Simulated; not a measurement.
# GeRh (Pnma): phonon-mediated transition temperature, part 2 of 2

Aim: the phonon-mediated transition temperature of GeRh (Pnma) at ambient pressure, over a range of μ*. The cell shown first is a relaxed one, from steps not shown here.

DFT PBEsol, scalar-relativistic, plane waves, PAW; PAW set soft_1.

So far, log mean phonon energy ħω_log (meV): step 2 (coupling and resistivity: q 2×3×2, k 6×9×4, scattering …) 9.43.

## 3. Coupling and resistivity: q 2×4×2, k 6×12×6, scattering 12×16×8

The next rung changes the q mesh, which sets the reach of the force constants and couplings; the k mesh of the density and its response; the scattering mesh, which samples the Fermi surface.

input.yaml

```yaml
crystal:
  lattice:
    - [5.6305781453, 0.0, 0.0]
    - [0.0, 3.326587869, 0.0]
    - [0.0, 0.0, 6.3624895527]
  atoms:
    - { symbol: Ge, position: [0.808029593, 0.75, 0.5675446803] }
    - { symbol: Ge, position: [0.191970407, 0.25, 0.4324553197] }
    - { symbol: Ge, position: [0.691970407, 0.25, 0.0675446803] }
    - { symbol: Ge, position: [0.308029593, 0.75, 0.9324553197] }
    - { symbol: Rh, position: [0.9939187089, 0.75, 0.2021635208] }
    - { symbol: Rh, position: [0.0060812911, 0.25, 0.7978364792] }
    - { symbol: Rh, position: [0.5060812911, 0.25, 0.7021635208] }
    - { symbol: Rh, position: [0.4939187089, 0.75, 0.2978364792] }
kpoints:
  mp_grid: { grid: [6, 12, 6] }
hamiltonian:
  xc: pbesol
  pseudopotentials: { kind: paw, paw: { folder: soft_1 }, xc_functional: pbe }
scf:
  occupations: { method: methfessel_paxton, width: 0.2 }
output:
  eigenvalues: true
phonons:
  method: dfpt
  qmesh: [2, 4, 2]
  temperatures: { t_max: 1000, t_step: 50 }
  qpath:
    path:
      - [[0.0, 0.0, 0.0], [0.5, 0.0, 0.0], [0.5, 0.5, 0.0], [0.0, 0.5, 0.0], [0.0, 0.0, 0.0], [0.0, 0.0, 0.5], [0.5, 0.0, 0.5], [0.5, 0.5, 0.5], [0.0, 0.5, 0.5], [0.0, 0.0, 0.5]]
      - [[0.5, 0.0, 0.0], [0.5, 0.0, 0.5]]
    npoints: 6
  electrical_resistivity:
    mesh: [12, 16, 8]
    temperatures: [20.0, 50.0, 80.0, 100.0, 150.0, 200.0, 273.0, 300.0, 400.0, 500.0, 600.0, 800.0]
  superconductivity: { mesh: [12, 16, 8] }
```

The run is started by

```sh
> dft run input.yaml --threads 16 --pin off --max-ram 92160MiB --backend cuda --events-out ev --progress --plain --runs-dir out --max-vram 78GiB
```

Numbers of over 12 decimals in the logs are rounded to 6 here.

Log:

```text
[...]
Crystal: 8 atoms, lattice volume = 119.173 Å³
Basis set: ecut = 420 eV, 2333 PW (Γ), exchange–correlation on 80×48×96 points (8 copies of the dense FFT grid, shifted against one another)
Bands: 75, of which v1, the nominal top of the filled ones, is band 62 counted from 1 (61 counted from 0)
Symmetry: 8 space group operations
k-points: 112 of 432
[...]
SCF iter   1: F=—  HF=-42377.673201 eV  |F-HF|=—  |Δ(HF+E_count)|=         —  Δρ=1.17e-1  dr2=1.97e1  ethr=3.10e-3  ⟨swp⟩=4.9  Hψ=26462  notcnv=0
[...]
SCF iter   2: F=—  HF=-42374.657736 eV  |F-HF|=—  |Δ(HF+E_count)|=    3.02e0  S|Δr|=    0.00e0  Δρ=5.48e-2  dr2=4.40e0  ethr=3.10e-3  ⟨swp⟩=2.0  Hψ=12886  notcnv=0  defer=336
[...]
SCF iter  12: F=-42373.866427 eV  HF=-42373.866427 eV  |F-HF|=0.00e0  |Δ(HF+E_count)|=  1.46e-11  S|Δr|=    0.00e0  Δρ=6.71e-8  dr2=5.09e-12  ethr=1.00e-12  ⟨swp⟩=10.5  Hψ=39059  notcnv=0
SCF 1 converged in 12 iterations: F = -42373.866427 eV  dr2 = 5.09e-12
[...]
SCF iter   2: F=—  HF=-42373.866427 eV  |F-HF|=—  |Δ(HF+E_count)|=   5.13e-4  S|Δr|=    0.00e0  Δρ=2.24e-7  dr2=4.10e-11  ethr=1.00e-12  ⟨swp⟩=3.9  Hψ=22599  notcnv=0
[...]
SCF 2 converged in 4 iterations: F = -42373.866427 eV  dr2 = 6.04e-12
[...]
SCF 3 converged in 12 iterations: F = -42373.866427 eV  dr2 = 5.12e-12
[...]
SCF converged after 12 iterations
[...]
vibrations of 16 cells: unjudged by the run; compare a larger repeat
[...]
--- Superconductivity: potentials and phonons of a 2×4×2 supercell ---
           mesh         λ    ħω_log (meV)  μ* declared at (meV)
        12×16×8    0.7299           9.170               14.237
          6×8×4    0.6428           9.385               14.443
  λ by the species' shares of the modes' patterns: Ge 0.2779, Rh 0.4521
[...]
0.08      4.728         4.971         4.435         4.460         4.969         5.108          5.092
      0.10      4.087         4.276         3.711         3.731         4.263         4.393          4.376
      0.12      3.480         3.625         3.062         3.076         3.627         3.746          3.729
      0.13      3.190         3.317         2.765         2.777         3.335         3.448          3.431
      0.14      2.911         3.022         2.487         2.496         3.059         3.167          3.150
      0.16      2.384         2.468         1.985         1.989         2.556         2.653          2.637
      0.20      1.478         1.522         1.188         1.187         1.735         1.811          1.798
[...]
vibrations of 16 cells: unjudged by the run; compare a larger repeat
[...]
```

It took 3.7 min on 1 × NVIDIA GB200 with 16 threads of Arm Neoverse V2, shared host; peak memory 8.3 GiB; 28 min of CPU time.

This step gave:

| Item | Value |
| --- | --- |
| zero point energy | 0.2582 eV/cell |
| highest frequency on the path or at a solved wavevector | 266.5 cm⁻¹ |
| Debye temperature (second moment) | 342 K |
| resistivity at 300 K | 75.08 μΩ cm, mean of the axes |
| coupling constant λ | 0.7299 |
| density of states at the Fermi level | 1.968 states/eV a spin and cell |
| log mean phonon energy ħω_log | 9.17 meV |
| transport coupling constant λ_tr | 0.7215, 0.7496, 0.8128 (xx, yy, zz) |
| Drude plasma energy | 2.534, 5.781, 3.323 eV (xx, yy, zz) |
| resistivity times mean free path | 30.04, 7.232, 19.82 × 10⁻¹⁶ Ω m² (xx, yy, zz) |
| second-moment phonon energy ħω₂ | 14.24 meV |

Transition temperatures:

```
  μ*  McMillan Tc (K)  Allen–Dynes Tc (K)  isotropic Fermi-surface Tc (K)  isotropic full bandwidth Tc (K)  anisotropic Fermi-surface Tc (K)  anisotropic full bandwidth Tc (K)  anisotropic narrow window Tc (K)
0.08             4.73                4.97                            4.43                             4.46                              4.97                               5.11                              5.09
 0.1             4.09                4.28                            3.71                             3.73                              4.26                               4.39                              4.38
0.12             3.48                3.63                            3.06                             3.08                              3.63                               3.75                              3.73
0.13             3.19                3.32                            2.77                             2.78                              3.33                               3.45                              3.43
0.14             2.91                3.02                            2.49                              2.5                              3.06                               3.17                              3.15
0.16             2.38                2.47                            1.98                             1.99                              2.56                               2.65                              2.64
 0.2             1.48                1.52                            1.19                             1.19                              1.73                               1.81                               1.8
```

The Eliashberg function α²F has structure finer than the step of the table below, so its rows give means over 2 meV, whole bins alone (the curve runs from 0.129 to 32.9 meV). Peaks (meV: height): α²F 8.9: 0.42, 17.9: 0.159, 22.8: 0.192, 25.2: 0.174, 31.1: 0.396; α²F tr 8.9: 0.376, 16.9: 0.172, 22.8: 0.184, 25.2: 0.172, 31.1: 0.380.

Eliashberg function α²F against phonon energy; means over each step:

```
phonon energy (meV)      α²F   α²F tr
                  2  0.00401  0.00440
                  4    0.146    0.170
                  6    0.160    0.174
                  8    0.245    0.232
                 10    0.251    0.244
                 12   0.0808   0.0878
                 14   0.0850   0.0909
                 16    0.111    0.118
                 18    0.129    0.133
                 20   0.0810   0.0868
                 22    0.117    0.117
                 24    0.110    0.103
                 26    0.132    0.132
                 28   0.0998    0.104
                 30    0.187    0.184
```

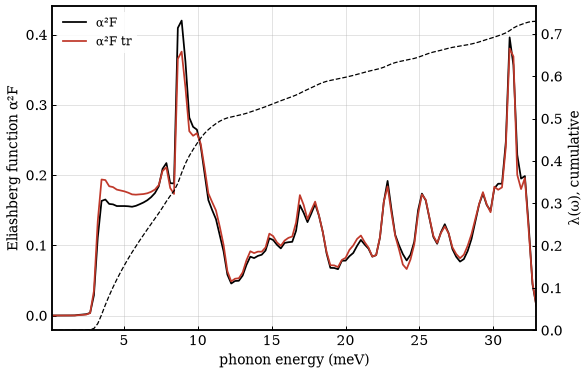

Eliashberg function α²F against phonon energy. The dashed line is the running λ.

The Eliashberg function α²F has structure finer than the step of the table below, so its rows give means over 2 meV, whole bins alone (the curve runs from 0.129 to 32.9 meV). Peaks (meV: height): α²F 8.9: 0.42, 17.9: 0.159, 22.8: 0.192, 25.2: 0.174, 31.1: 0.396; Ge 8.9: 0.129, 22.8: 0.112, 25.2: 0.102, 31.1: 0.281; Rh 8.9: 0.291, 16.9: 0.111, 22.8: 0.0795, 25.2: 0.0721, 31.4: 0.116.

The Eliashberg function α²F by phonon energy; means over each step:

```
phonon energy (meV)      α²F       Ge       Rh
                  2  0.00401  0.00153  0.00248
                  4    0.146   0.0515   0.0946
                  6    0.160   0.0549    0.105
                  8    0.245   0.0795    0.166
                 10    0.251   0.0769    0.174
                 12   0.0808   0.0253   0.0554
                 14   0.0850   0.0256   0.0593
                 16    0.111   0.0324   0.0784
                 18    0.129   0.0409   0.0881
                 20   0.0810   0.0392   0.0417
                 22    0.117   0.0636   0.0532
                 24    0.110   0.0637   0.0458
                 26    0.132   0.0838   0.0487
                 28   0.0998   0.0683   0.0315
                 30    0.187    0.126   0.0614
```

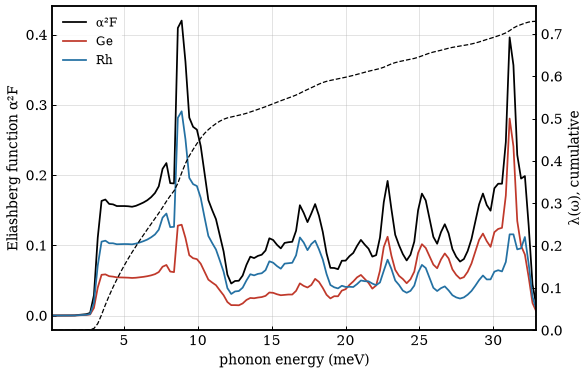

Eliashberg function α²F against phonon energy. The dashed line is the running λ.

Anisotropic full-bandwidth solution, weighted at the Fermi level. Gaps:

```
 mu*  T (K)  mean gap (meV)  5 % (meV)  95 % (meV)  mean Z
 0.1    1.1           0.643      0.403       0.834    1.72
 0.1    2.2           0.612      0.382       0.794    1.72
 0.1   3.29           0.494      0.306        0.64    1.72
 0.1   3.95           0.334      0.206       0.433    1.73
0.13  0.862           0.488      0.282        0.65    1.72
0.13   1.72           0.463      0.265       0.617    1.72
0.13   2.59           0.372      0.211       0.495    1.73
0.13    3.1           0.251      0.142       0.334    1.73
0.16  0.663           0.363      0.188       0.497    1.73
0.16   1.33           0.343      0.177        0.47    1.73
0.16   1.99           0.274       0.14       0.376    1.73
0.16   2.39           0.184     0.0935       0.253    1.73
```

dTc/da2F against phonon energy:

```
phonon energy (meV)  dTc/da2F (K/meV)
                2.5              4.55
                5.0              3.68
                7.5              2.96
               10.0              2.44
               12.5              2.06
               15.0              1.78
               17.5              1.55
               20.0              1.37
               22.5              1.22
               25.0              1.11
               27.5             1.000
               30.0             0.912
               32.5             0.836
```

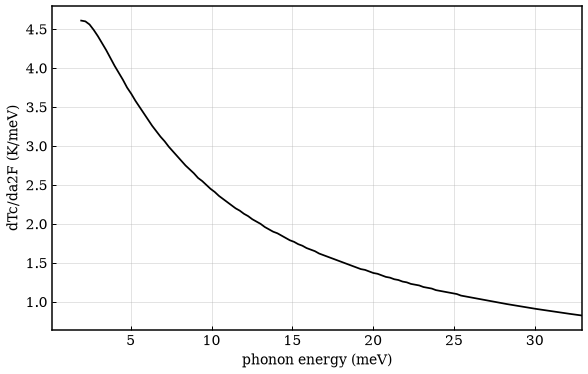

dTc/da2F against phonon energy.

Table of share of the Fermi-level states by lambda of a state:

```
lambda of a state  share of the Fermi-level states
            0.317                           0.0223
            0.405                           0.0349
            0.493                            0.101
            0.581                            0.167
            0.669                            0.156
            0.757                            0.211
            0.845                            0.150
            0.932                           0.0889
            1.020                           0.0254
            1.110                                0
            1.200                           0.0121
            1.280                           0.0069
            1.370                           0.0048
            1.460                                0
            1.550                                0
            1.640                           0.0168
            1.720                                0
            1.810                           6.0e-4
            1.900                           0.0011
            1.990                                0
            2.070                                0
            2.160                           3.0e-4
            2.250                                0
            2.340                           0.0014
```

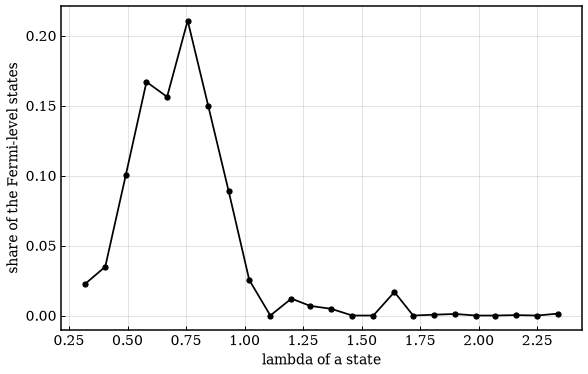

Share of the Fermi-level states, plotted against lambda of a state.

## 4. Summary of results

```json
{"meshes": "q 2×4×2, k 6×12×6, scattering 12×16×8", "coupling constant λ": "0.730", "log mean phonon energy ħω_log": "9.17 meV", "Allen–Dynes Tc at μ* = 0.1": "4.28 K", "Allen–Dynes Tc at μ* = 0.13": "3.32 K", "anisotropic Eliashberg Tc at μ* = 0.1": "4.39 K", "anisotropic Eliashberg Tc at μ* = 0.13": "3.45 K"}
```

In words: In the last run (PBEsol, q 2×4×2, k 6×12×6, scattering 12×16×8), with λ = 0.73 and ħω_log = 9.17 meV, Tc at μ* = 0.13 is 3.2 K by McMillan's formula, 3.3 K by Allen and Dynes's and 3.5 K by the anisotropic Eliashberg equations. Raising μ* from 0.10 to 0.16 lowers the Allen–Dynes value from 4.3 to 2.5 K. The mean gap at a quarter of Tc gives 2Δ/k_B Tc = 3.28, against 3.53 in weak-coupling theory. The gap spreads from 0.28 to 0.65 meV over nine tenths of the Fermi surface. By the run's own test λ is not converged in the fine mesh: it moves by 12 % between the two finest. The run's transport test calls it not converged in the mesh; ρ(300 K) moves by 9 % in the component that moves most. λ of these runs moves by 12 to 12 % between their two finest meshes, and Tc by more, so small gaps between the runs or to the measured value rank nothing. Over the runs, λ takes the values 0.671 and 0.730, in the order shown. μ* is a typed number, phonons are harmonic, and spin fluctuations are left out; at μ* = 0.13 McMillan's formula turns 1 % in λ into about 2.7 % in Tc.

Computed beside measured:

| quantity | measured | Allen–Dynes, PBEsol, q 2×3×2, fine 8×12×8 | Eliashberg, PBEsol, q 2×3×2, fine 8×12×8 | Allen–Dynes, PBEsol, q 2×4×2, fine 12×16×8 | Eliashberg, PBEsol, q 2×4×2, fine 12×16×8 |
| --- | --- | --- | --- | --- | --- |
| superconducting transition temperature (μ* = 0.13) (kelvin) | 0.96 | 2.66 (+177.1 %) | 2.74 (+185.4 %) | 3.32 (+245.8 %) | 3.45 (+259.4 %) |

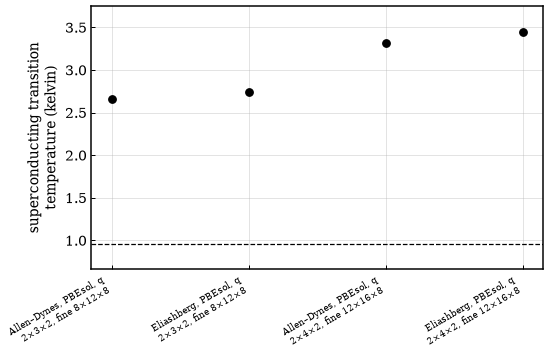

The superconducting transition temperature by level; the dashed line is the measured value.

Measured values from arxiv:1803.07238 (2018).

**Verdict.** For the superconducting transition temperature, of the levels listed nearest comes Allen–Dynes, PBEsol, q 2×3×2, fine 8×12×8 (+177.1 %, a clear miss) and farthest Eliashberg, PBEsol, q 2×4×2, fine 12×16×8 (+259.4 %, a clear miss). Limits of convergence are named above.

[Logs are printed without paths, hosts, clocks, repeated set-up lines and the standing remarks that a program may print on its own settings, such as how far it seeks lower states.]

[Hosts, paths, dates, database ids (printed as entryN), source tags and the programs' standing remarks are cut or masked in the printed files.]
